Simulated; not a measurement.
**Run report: Ti4Al6HC, single-point calculation**

The run: single-point calculation of Ti4Al6HC (slab, 12 atoms in the cell). Method and program: DFT, PBE, plane waves, PAW, no spin polarisation.

The structure derives from an entry of the Crystallography Open Database.

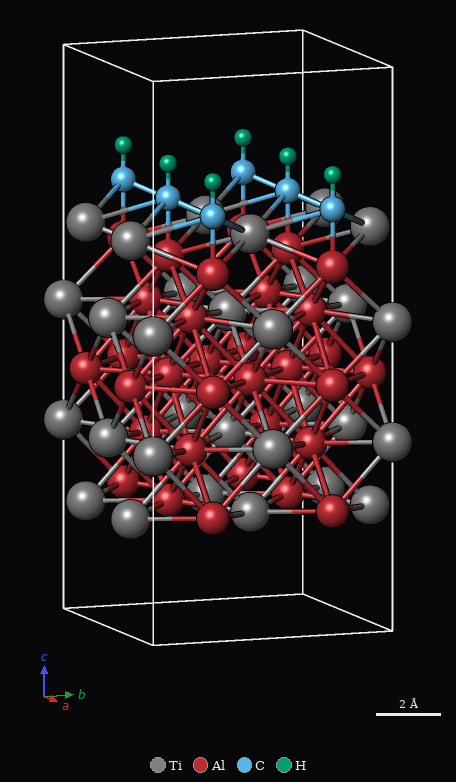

Fig. 1: The structure (ball-and-stick view of the 2 × 2 repeat of the cell, with the vacuum cut short, seen slightly off an axis).

**Input**
```yaml
crystal:
  lattice:
    - [3.9332707236, 0.0, 0.0]
    - [0.0, 4.0077470614, 0.0]
    - [0.0, 0.0, 28.4583639535]
  atoms:
    - { symbol: Ti, position: [0.5, 0.0, 0.2986819627] }
    - { symbol: Al, position: [0.0, 0.5, 0.3058920442] }
    - { symbol: Al, position: [0.5, 0.5, 0.3717164082] }
    - { symbol: Ti, position: [0.0, 0.0, 0.3789264898] }
    - { symbol: Al, position: [0.5, 0.0, 0.4462745881] }
    - { symbol: Al, position: [0.0, 0.5, 0.4461072439] }
    - { symbol: Ti, position: [0.0, 0.0, 0.5125933014] }
    - { symbol: Al, position: [0.5, 0.5, 0.5198083824] }
    - { symbol: Al, position: [0.0, 0.5, 0.5781186893] }
    - { symbol: Ti, position: [0.5, 0.0, 0.608774388] }
    - { symbol: C, position: [0.0, 0.5, 0.6422627068] }
    - { symbol: H, position: [0.0, 0.5, 0.6805702834] }
basis:
  ecutwfc: 420
kpoints:
  mp_grid: { grid: [6, 6, 1] }
hamiltonian:
  xc: pbe
scf:
  occupations: { method: gaussian, width: 0.1 }
output:
  forces: true
  eigenvalues: true
efield:
  axis: 3
  dipole_correction: true
  ramp_width: 0.04
accuracy: low
```

Run on 2 threads of Arm Neoverse V1, 24 GiB of memory available, shared host.

Command:
```bash
dft run input.yaml --threads 2 --pin off --max-ram 5120MiB --backend cpu --events-out ev --progress --plain --runs-dir out
```

**Output**
```
Engine: dft, aarch64-unknown-linux-gnu
Pseudopotentials: kind: paw
Pseudopotential: Ti, paw, valence charge 12, recommended cutoff 420 eV (normal), Ti.paw
Pseudopotential: Al, paw, valence charge 3, recommended cutoff 420 eV (normal), Al.paw
Pseudopotential: C, paw, valence charge 4, recommended cutoff 420 eV (normal), C.paw
Pseudopotential: H, paw, valence charge 1, recommended cutoff 420 eV (normal), H.paw
Functional definition: PBE
  parameter kappa = 0.804
  parameter beta = 0.06672455060314922
  exchange = pbe_x(kappa = kappa, mu = beta*pi^2/3)
  correlation = pbe_c(beta = beta)
Crystal: 12 atoms, lattice volume = 448.605 Å³
Basis set: ecut = 420 eV, 8815 PW (Γ), exchange–correlation on 54×54×384 points (8 copies of the dense FFT grid, shifted against one another)
Bands: 48, of which v1, the nominal top of the filled ones, is band 36 counted from 1 (35 counted from 0)
Symmetry: 4 space group operations
Space group: Pmm2 (ITA 25), of the structure as read, at distance tolerance 7.7e-5 Å
k-points: 16 of 36
Non-local potential: Ti, projectors of the file, l = 0: 3, l = 1: 2, l = 2: 3, l = 3: 1
Non-local potential: Al, projectors of the file, l = 0: 2, l = 1: 2, l = 2: 1
Non-local potential: C, projectors of the file, l = 0: 2, l = 1: 2, l = 2: 1
Non-local potential: H, projectors of the file, l = 0: 2, l = 1: 1
PAW form: soft (Blöchl's): semilocal exchange-correlation on the pseudo side does not see the compensation charge
PAW one-centre angular grid: Ti, 590 points (default); XC on 64 Gauss nodes
PAW one-centre angular grid: Al, 110 points (default); XC on 64 Gauss nodes
PAW one-centre angular grid: C, 110 points (default); XC on 64 Gauss nodes
PAW one-centre angular grid: H, 110 points (default); XC on 64 Gauss nodes
Initial density: superposition of atomic densities (neutral atoms: chi_scale 0, normalization atom), corrected by the library's trained network
Initial wavefunctions: pseudopotential atomic-orbital guess
Functional: x = pbe(κ = 0.804, μ = 0.2195149727645171), c = pbe(β = 0.06672455060314922)
SCF iter   1: F=—  HF=-13489.488388 eV  |F-HF|=—  |Δ(HF+E_count)|=         —  Δρ=5.76e-3  dr2=1.21e0  ethr=1.77e-3  p=-0.011 e·Å  D=-4.51e-3 V/Å  ΔV_dip=0.13 eV  dr2_dipole=1.90e-1  V_vac-E_F(+/−)=3.87/3.74 eV  ⟨swp⟩=8.8  Hψ=3852  notcnv=0
efield: sawtooth ramp at fractional position 0.9696 (placed from the atoms, in the widest stretch of the axis that holds none; the zero of the levels goes with the place), width 0.0400; the density the first Hamiltonian is built on has a dipole p = -0.011 e·Å; the dipole correction subtracts the counter field D = -4.51e-3 V/Å, which shifts the + side's vacuum level by +0.13 eV against the − side's; the planar-averaged density in the ramp window peaks in size at 5.0e-6 e/Å³
preconditioner: auto → LDOS  [metal: Δε(μ)=0.030 eV  Ē_g=4.550 eV  σ=0.100 eV  W_gap=0.17  n_scr=62 (ndim 8)  ℏωp=10.9 eV  f_vac=0.529  D(μ)=7.05/eV (n_scr^D=34)  β→1.0]
SCF iter   2: F=—  HF=-13489.462380 eV  |F-HF|=—  |Δ(HF+E_count)|=   2.60e-2  Δρ=2.99e-3  dr2=9.81e-2  ethr=1.70e-3  p=0.017 e·Å  D=6.72e-3 V/Å  ΔV_dip=-0.19 eV  dr2_dipole=2.24e-6  V_vac-E_F(+/−)=3.67/3.86 eV  ⟨swp⟩=2.0  Hψ=1011  notcnv=0  defer=28
SCF iter   3: F=—  HF=-13489.456316 eV  |F-HF|=—  |Δ(HF+E_count)|=   6.06e-3  Δρ=1.15e-3  dr2=1.14e-2  ethr=1.38e-4  p=0.016 e·Å  D=6.32e-3 V/Å  ΔV_dip=-0.18 eV  dr2_dipole=2.88e-5  V_vac-E_F(+/−)=3.68/3.86 eV  ⟨swp⟩=2.0  Hψ=1143  notcnv=0  defer=46
SCF iter   4: F=—  HF=-13489.455343 eV  |F-HF|=—  |Δ(HF+E_count)|=   9.72e-4  Δρ=2.30e-4  dr2=5.09e-4  ethr=1.60e-5  p=0.016 e·Å  D=6.54e-3 V/Å  ΔV_dip=-0.19 eV  dr2_dipole=1.40e-4  V_vac-E_F(+/−)=3.67/3.86 eV  ⟨swp⟩=2.0  Hψ=1011  notcnv=0  defer=46
SCF iter   5: F=—  HF=-13489.455336 eV  |F-HF|=—  |Δ(HF+E_count)|=   7.48e-6  Δρ=6.63e-5  dr2=8.41e-5  ethr=7.16e-7  p=0.017 e·Å  D=6.80e-3 V/Å  ΔV_dip=-0.19 eV  dr2_dipole=2.77e-5  V_vac-E_F(+/−)=3.67/3.86 eV  ⟨swp⟩=2.0  Hψ=1028  notcnv=0  defer=46
SCF iter   6: F=—  HF=-13489.455864 eV  |F-HF|=—  |Δ(HF+E_count)|=   5.28e-4  Δρ=1.55e-5  dr2=2.84e-6  ethr=1.19e-7  p=0.017 e·Å  D=6.91e-3 V/Å  ΔV_dip=-0.20 eV  dr2_dipole=8.66e-7  V_vac-E_F(+/−)=3.66/3.86 eV  ⟨swp⟩=1.4  Hψ=778  notcnv=0  defer=29
SCF iter   7: F=—  HF=-13489.455866 eV  |F-HF|=—  |Δ(HF+E_count)|=   2.20e-6  Δρ=5.29e-6  dr2=2.50e-7  ethr=4.00e-9  p=0.017 e·Å  D=6.91e-3 V/Å  ΔV_dip=-0.20 eV  dr2_dipole=2.93e-8  V_vac-E_F(+/−)=3.66/3.86 eV  ⟨swp⟩=2.1  Hψ=1026  notcnv=0  defer=29
SCF iter   8: F=-13489.455867 eV  HF=-13489.455867 eV  |F-HF|=1.29e-8  |Δ(HF+E_count)|=   1.60e-7  Δρ=2.14e-6  dr2=4.48e-8  ethr=1.41e-10  p=0.017 e·Å  D=6.91e-3 V/Å  ΔV_dip=-0.20 eV  dr2_dipole=2.50e-10  V_vac-E_F(+/−)=3.66/3.86 eV  ⟨swp⟩=13.5  Hψ=3525  notcnv=0
SCF 1 converged in 8 iterations: F = -13489.455867 eV  dr2 = 4.48e-8
  greatest PAW one-centre occupation: 0.999 electrons in one spin orbital (limit 2), on the Ti atom at site 3 (counted from 0), in its partial waves of l = 0
SCF converged after 8 iterations
Free energy (F): -13489.455867 eV
Harris-Foulkes:  -13489.455867 eV  (|F-HF|=1.29e-8)
Internal energy: -13489.419481 eV  (E = F + TS)
E sigma→0 (E₀):  -13489.437674 eV
Entropy (-TS):   -0.036385 eV (-3.032 meV/atom)
Fermi energy:    1.679077 eV
Dipole field:    D = 0.006925 V/Å  (p = 0.017168 e·Å, saw-weighted, corrected)
Work function:   Φ+ = 3.6638 eV   Φ− = 3.8609 eV
Levels:          The Fermi level and band energies are counted from a zero that moves with the ramp; work functions are not
--- Per-component energies (eV) ---
  E_band       = -1274.376986
  E_kinetic    = 1316.392516
  E_local      = -51185.245704  (includes V_loc(G=0)·N_el)
  E_nonlocal   = 128.611884
  E_hartree    = 24952.315353
  E_xc         = -679.581672
  E_vxc        = -724.701573  (∫ρ·V_xc dr)
  E_paw        = -7096.037120  (= ΣΔE_a)
  E_vpaw       = -714.433020  (= ΣTr[D̂ρ^β])
  E_aug_tail   = -0.000818  (compensation charges beyond the density's cutoff)
  E_efield     = 0.000059  (sawtooth field / dipole correction)
  E_vefield    = 0.378966  (∫n·V_field dr)
  E_ewald      = 19074.126021
  E_smearing   = -0.036385  (= −TS)
  E_closure    = -0.000000  (closes the sum)
  Σ components = -13489.455867   (vs F -13489.455867, Δ=0.00e0)
--- Forces (eV/Å), atoms counted from 1 ---
  atom   1  Ti    -0.00000000    -0.00000000     0.81758453
  atom   2  Al     0.00000000     0.00000000    -0.22992524
  atom   3  Al     0.00000000    -0.00000000    -0.29728679
  atom   4  Ti     0.00000000     0.00000000    -0.28672918
  atom   5  Al     0.00000000     0.00000000    -0.02038797
  atom   6  Al     0.00000000    -0.00000000    -0.00988804
  atom   7  Ti    -0.00000000     0.00000000     0.03610802
  atom   8  Al     0.00000000    -0.00000000    -0.01904894
  atom   9  Al    -0.00000000    -0.00000000     0.05176526
  atom  10  Ti     0.00000000     0.00000000    -0.00206561
  atom  11  C      0.00000000    -0.00000000    -0.05723535
  atom  12  H     -0.00000000     0.00000000     0.01706907
  max |Σ_I F_I| component: 4.02e-5 eV/Å
--- Band table (eV; the first three rows and the last of 16) ---
  k-point 0: bands = ["-56.1487", "-55.4876", "-55.0416", "-55.0401", "-32.4128", "-32.3421", "-32.3358", "-31.9131", "-31.6838", "-31.6449", "-31.4217", "-31.3992", "-31.3464", "-31.2891", "-31.2720", "-31.2561", "-9.4868", "-8.0975", "-6.5108", "-5.3897", "-4.0629", "-2.5511", "-0.6540", "-0.6086", "-0.2705", "-0.0338", "-0.0178", "0.6560", "0.7198", "0.7845", "0.9389", "1.0002", "1.1158", "1.1417", "1.1459", "1.2381", "1.9667", "2.0258", "2.1517", "2.2327", "2.3785", "2.3961", "2.6206", "2.7709", "2.9510", "3.1716", "3.3577", "3.4018"]
  k-point 1: bands = ["-56.1486", "-55.4874", "-55.0414", "-55.0399", "-32.4157", "-32.3418", "-32.3355", "-31.9128", "-31.6835", "-31.6483", "-31.4257", "-31.4036", "-31.3461", "-31.2888", "-31.2715", "-31.2557", "-9.4221", "-7.8462", "-6.2920", "-5.2337", "-3.9054", "-2.4578", "-2.0605", "-0.7842", "-0.6517", "-0.2533", "0.0266", "0.0974", "0.4578", "0.6498", "0.8972", "1.0148", "1.1795", "1.2320", "1.4920", "1.6677", "1.7595", "2.1534", "2.1677", "2.2598", "2.3065", "2.4483", "2.5723", "2.8734", "3.0965", "3.1343", "3.2107", "3.7463"]
  k-point 2: bands = ["-56.1483", "-55.4872", "-55.0411", "-55.0396", "-32.4214", "-32.3413", "-32.3351", "-31.9122", "-31.6830", "-31.6553", "-31.4338", "-31.4122", "-31.3455", "-31.2882", "-31.2705", "-31.2551", "-9.2888", "-7.1213", "-5.7311", "-4.8425", "-4.0200", "-3.4718", "-2.1750", "-1.9123", "-1.4708", "-0.5138", "-0.4409", "-0.1174", "0.2311", "0.5109", "0.6695", "1.0176", "1.0540", "1.7109", "1.7115", "1.9726", "1.9805", "2.1797", "2.2411", "2.2585", "2.3809", "2.5091", "2.6734", "3.1335", "3.2021", "3.3471", "3.3880", "3.5701"]
  k-point 15: bands = ["-56.1476", "-55.4860", "-55.0402", "-55.0391", "-32.4225", "-32.3483", "-32.3398", "-31.9119", "-31.7031", "-31.6556", "-31.4365", "-31.4141", "-31.3627", "-31.3033", "-31.2667", "-31.2508", "-9.0730", "-4.6357", "-4.4267", "-3.7615", "-3.5763", "-3.5746", "-3.0163", "-2.5292", "-1.8305", "-1.7406", "-0.9484", "-0.9384", "-0.4541", "-0.0585", "-0.0403", "-0.0085", "0.4460", "0.4841", "0.8039", "1.4172", "1.8212", "1.8389", "2.5675", "2.5896", "2.6298", "2.7659", "2.7661", "2.8120", "2.9226", "3.1930", "3.2055", "3.3308"]
```

**Summary**

| quantity | value |
| --- | --- |
| outcome | converged |
| electrons treated | 71 |
| free energy | −13489.4559 eV |
| Fermi energy | 1.679 eV |
| gap on the k-point mesh | none (metallic) |
| largest force (length of the vector) | 0.818 eV/Å |
| wall time | 16 s (CPU time 32 s) |
| peak memory | 0.7 GiB |

**Notes**

Settings chosen away from the usual ones: kpoints.mp_grid.grid set to [6, 6, 1] (from [7, 7, 1]); accuracy set to low. These settings are looser than, or depart from, a standard set-up, so the numbers are not reference values for this system. The input asks for low accuracy.
